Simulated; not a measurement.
# Single-point calculation, with input and output: La2AlGe

System: La2AlGe (Amm2, 4 atoms in the cell).
Method: DFT PBEsol, scalar-relativistic, plane waves, PAW, no spin polarisation.

The structure derives from a Materials Project entry. Figures and captions count atoms from 1; the log counts them from 0 in places.

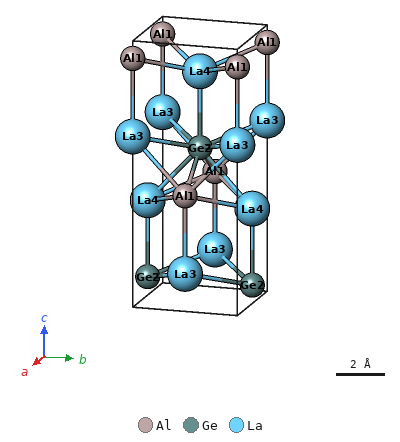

The input geometry (ball-and-stick view of the cell 2 times as large as that of the calculation, set on its symmetry axes, seen slightly off an axis; atoms are numbered from 1 in the order of the input). An atom can appear more than once, as a periodic image.

### Key numbers

```csv
quantity,value
outcome,converged
space group (tolerance 0.01 Å),Amm2 (38)
electrons treated,39
free energy,−17103.0771 eV
Fermi energy,9.667 eV
gap on the k-point mesh,none (metallic)
pressure,−2.96 GPa
largest force (length of the vector),0.170 eV/Å
hardware,"8 threads of Arm Neoverse V2, 24 GiB of memory available, shared host"
wall time,1.1 s (CPU time 6.2 s)
peak memory,0.46 GiB
```

### The input
```yaml
crystal:
  lattice:
    - [4.2131336, 0.0, 0.0]
    - [0.0, 2.31590099, 5.82281463]
    - [0.0, -2.31590099, 5.82281463]
  atoms:
    - { symbol: Al, position: [0.0, 0.93396803, 0.93396803] }
    - { symbol: Ge, position: [0.5, 0.06905314, 0.06905314] }
    - { symbol: La, position: [0.0, 0.64102815, 0.64102815] }
    - { symbol: La, position: [0.5, 0.35595068, 0.35595068] }
basis:
  ecutwfc: 420
kpoints:
  mp_grid: { grid: [4, 4, 4] }
hamiltonian:
  xc: pbesol
scf:
  occupations: { method: gaussian, width: 0.1 }
output:
  forces: true
  stress: true
  eigenvalues: true
```

Launched with:
```bash
dft run input.yaml --threads 8 --pin off --max-ram 14336MiB --backend cpu --events-out ev --progress --plain --runs-dir out
```

### The program's output
```
Engine: dft, aarch64-unknown-linux-gnu
Pseudopotentials: kind: paw
Pseudopotential: Al, paw, valence charge 3, recommended cutoff 420 eV (normal), Al.paw
Pseudopotential: Ge, paw, valence charge 14, recommended cutoff 420 eV (normal), Ge.paw
Pseudopotential: La, paw, valence charge 11, recommended cutoff 420 eV (normal), La.paw
Functional definition: PBEsol
  exchange = pbesol_x
  correlation = pbesol_c
Crystal: 4 atoms, lattice volume = 113.629 Å³
Basis set: ecut = 420 eV, 2219 PW (Γ), exchange–correlation on 60×90×90 points (8 copies of the dense FFT grid, shifted against one another)
Bands: 24, of which v1, the nominal top of the filled ones, is band 20 counted from 1 (19 counted from 0)
Symmetry: 4 space group operations
Space group: Amm2 (ITA 38), of the structure as read, at distance tolerance 4.8e-5 Å
k-points: 21 of 64 (time reversal used)
Non-local potential: Al, projectors of the file, l = 0: 2, l = 1: 2, l = 2: 1
Non-local potential: Ge, projectors of the file, l = 0: 2, l = 1: 2, l = 2: 3, l = 3: 1
Non-local potential: La, projectors of the file, l = 0: 3, l = 1: 2, l = 2: 2, l = 3: 3
PAW form: soft (Blöchl's): semilocal exchange-correlation on the pseudo side does not see the compensation charge
PAW frozen core: Al, regenerated for the run's functional, and the local potential with it (the file was generated under x = pbe(κ = 0.804, μ = 0.2195149727645171), c = pbe(β = 0.06672455060314922))
PAW frozen core: Ge, regenerated for the run's functional, and the local potential with it (the file was generated under x = pbe(κ = 0.804, μ = 0.2195149727645171), c = pbe(β = 0.06672455060314922))
PAW frozen core: La, regenerated for the run's functional, and the local potential with it (the file was generated under x = pbe(κ = 0.804, μ = 0.2195149727645171), c = pbe(β = 0.06672455060314922))
PAW one-centre angular grid: Al, 110 points (default); XC on 64 Gauss nodes
PAW one-centre angular grid: Ge, 590 points (default); XC on 64 Gauss nodes
PAW one-centre angular grid: La, 590 points (default); XC on 64 Gauss nodes
Initial density: superposition of atomic densities (neutral atoms: chi_scale 0, normalization atom), corrected by the library's trained network
Initial wavefunctions: pseudopotential atomic-orbital guess
Functional: x = pbesol(κ = 0.804, μ = 0.12345679012345678), c = pbesol(β = 0.046)
SCF iter   1: F=—  HF=-17103.079884 eV  |F-HF|=—  |Δ(HF+E_count)|=         —  Δρ=2.92e-3  dr2=9.10e-3  ethr=1.77e-3  ⟨swp⟩=5.5  Hψ=2255  notcnv=0
preconditioner: auto → Kerker (q_TF=auto, 2.283 Å⁻¹)  [metal: Δε(μ)=0.039 eV  Ē_g=10.395 eV  σ=0.100 eV  W_gap=0.22  n_scr=26 (ndim 8)  ℏωp=17.4 eV  f_vac=0.000  D(μ)=5.71/eV (n_scr^D=46)]
SCF iter   2: F=—  HF=-17103.077083 eV  |F-HF|=—  |Δ(HF+E_count)|=   2.80e-3  Δρ=1.71e-3  dr2=3.57e-3  ethr=2.33e-5  ⟨swp⟩=2.0  Hψ=958  notcnv=0
SCF iter   3: F=—  HF=-17103.077115 eV  |F-HF|=—  |Δ(HF+E_count)|=   3.15e-5  Δρ=2.65e-4  dr2=1.07e-4  ethr=9.14e-6  ⟨swp⟩=2.0  Hψ=631  notcnv=0
SCF iter   4: F=—  HF=-17103.077123 eV  |F-HF|=—  |Δ(HF+E_count)|=   8.02e-6  Δρ=1.19e-4  dr2=1.79e-5  ethr=2.76e-7  ⟨swp⟩=2.0  Hψ=885  notcnv=0
SCF iter   5: F=—  HF=-17103.077135 eV  |F-HF|=—  |Δ(HF+E_count)|=   1.24e-5  Δρ=4.38e-5  dr2=2.12e-6  ethr=4.58e-8  ⟨swp⟩=2.0  Hψ=869  notcnv=0
SCF iter   6: F=—  HF=-17103.077134 eV  |F-HF|=—  |Δ(HF+E_count)|=   1.49e-6  Δρ=1.59e-5  dr2=2.52e-7  ethr=5.45e-9  ⟨swp⟩=2.3  Hψ=874  notcnv=0
SCF iter   7: F=-17103.077134 eV  HF=-17103.077134 eV  |F-HF|=2.22e-8  |Δ(HF+E_count)|=   1.81e-8  Δρ=4.75e-6  dr2=2.65e-8  ethr=2.56e-10  ⟨swp⟩=10.3  Hψ=2485  notcnv=0
SCF 1 converged in 7 iterations: F = -17103.077134 eV  dr2 = 2.65e-8
  greatest PAW one-centre occupation: 0.998 electrons in one spin orbital (limit 2), on the Ge atom at site 1 (counted from 0), in its partial waves of l = 2
```

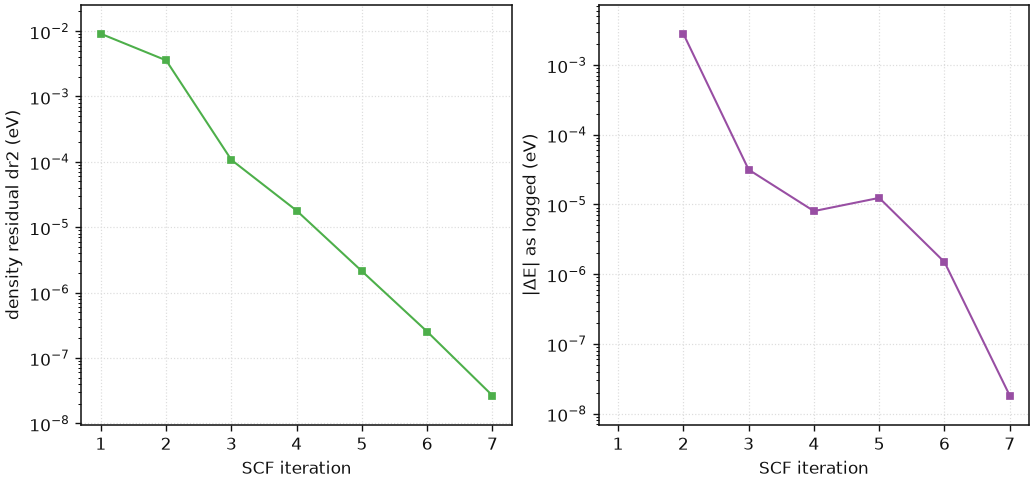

Convergence of the self-consistent field: density residual dr2 and size of the energy change against the SCF iteration. The residual falls at every step.

```
SCF converged after 7 iterations
Free energy (F): -17103.077134 eV
Harris-Foulkes:  -17103.077134 eV  (|F-HF|=2.22e-8)
Internal energy: -17103.048632 eV  (E = F + TS)
E sigma→0 (E₀):  -17103.062883 eV
Entropy (-TS):   -0.028502 eV (-7.125 meV/atom)
Fermi energy:    9.666659 eV
--- Per-component energies (eV) ---
  E_band       = -222.873749
  E_kinetic    = 515.759556
  E_local      = -3442.698955  (includes V_loc(G=0)·N_el)
  E_nonlocal   = 623.463087
  E_hartree    = 1456.788781
  E_xc         = -389.671797
  E_vxc        = -386.480972  (∫ρ·V_xc dr)
  E_paw        = -13090.752377  (= ΣΔE_a)
  E_vpaw       = -446.496720  (= ΣTr[D̂ρ^β])
  E_aug_tail   = 0.000303  (compensation charges beyond the density's cutoff)
  E_ewald      = -2777.213326
  E_core_change = 1.276094  (= ΣΔE_core)
  E_smearing   = -0.028502  (= −TS)
  E_closure    = -0.000000  (closes the sum)
  Σ components = -17103.077134   (vs F -17103.077134, Δ=0.00e0)
--- Forces (eV/Å), atoms counted from 1 ---
  atom   1  Al    -0.00000000     0.00000000    -0.14233015
  atom   2  Ge     0.00000000     0.00000000     0.17020252
  atom   3  La    -0.00000000     0.00000000    -0.16868244
  atom   4  La     0.00000000     0.00000000     0.14086760
  max |Σ_I F_I| component: 5.75e-5 eV/Å
--- Stress (GPa, compression-positive) ---
       -2.556196       0.000000      -0.000000
        0.000000      -3.296122       0.000000
       -0.000000       0.000000      -3.034865
  P = ⅓ Tr σ = -2.9624 GPa (-29.624 kbar)
--- Band table (eV; the first three rows and the last of 21) ---
  k-point 0: bands = ["-23.0098", "-22.9016", "-14.0328", "-14.0275", "-14.0111", "-14.0014", "-13.9982", "-7.0036", "-6.7155", "-6.6342", "-6.5594", "-6.3843", "-6.3446", "0.8030", "5.2969", "8.1684", "8.3382", "8.7833", "8.8348", "10.3741", "10.6098", "10.9666", "11.1473", "11.2416"]
  k-point 1: bands = ["-22.9966", "-22.9095", "-14.0327", "-14.0280", "-14.0119", "-14.0012", "-13.9975", "-6.9793", "-6.8280", "-6.6248", "-6.5929", "-6.3892", "-6.3704", "1.1484", "5.6813", "6.9890", "8.4665", "8.6768", "9.4916", "10.1801", "10.6117", "10.6475", "10.9743", "11.0214"]
  k-point 2: bands = ["-22.9800", "-22.9208", "-14.0326", "-14.0285", "-14.0127", "-14.0009", "-13.9970", "-6.9999", "-6.9352", "-6.6072", "-6.5369", "-6.4262", "-6.4109", "1.4628", "6.1269", "7.0025", "8.0800", "8.0993", "8.8261", "10.3276", "10.5143", "10.8956", "11.1192", "11.3212"]
  k-point 20: bands = ["-22.9621", "-22.9162", "-14.0339", "-14.0246", "-14.0142", "-14.0009", "-13.9978", "-7.0808", "-7.0041", "-6.6230", "-6.5720", "-6.4295", "-6.4059", "2.1182", "4.6935", "7.0047", "7.8889", "8.3324", "9.2540", "9.7992", "9.9019", "10.7067", "10.7567", "10.7988"]
```

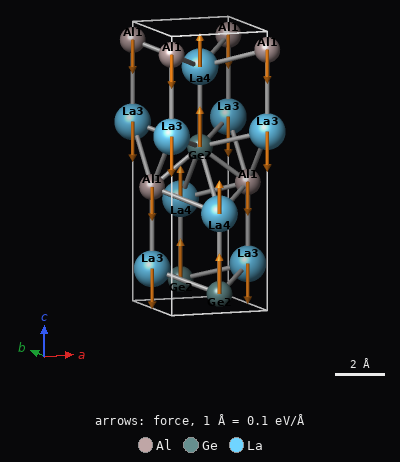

Forces on the atoms as orange arrows (ball-and-stick view of the cell 2 times as large as that of the calculation, set on its symmetry axes, seen slightly off an axis; atoms are numbered from 1 in the order of the input). The largest act on Ge2 (0.17 eV/Å); La3 (0.17 eV/Å); Al1 (0.14 eV/Å); La4 (0.14 eV/Å). The geometry is not a stationary point of this energy.

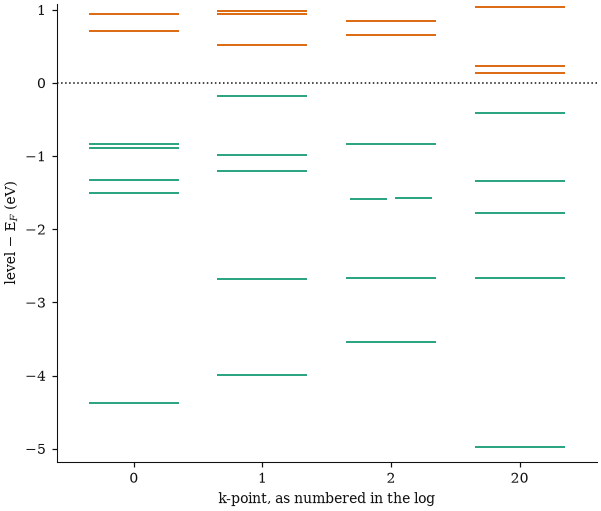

Kohn–Sham levels near the Fermi level (dotted) at the few k-points that the log prints; levels within 0.02 eV of each other stand side by side. The system is metallic on the full mesh.
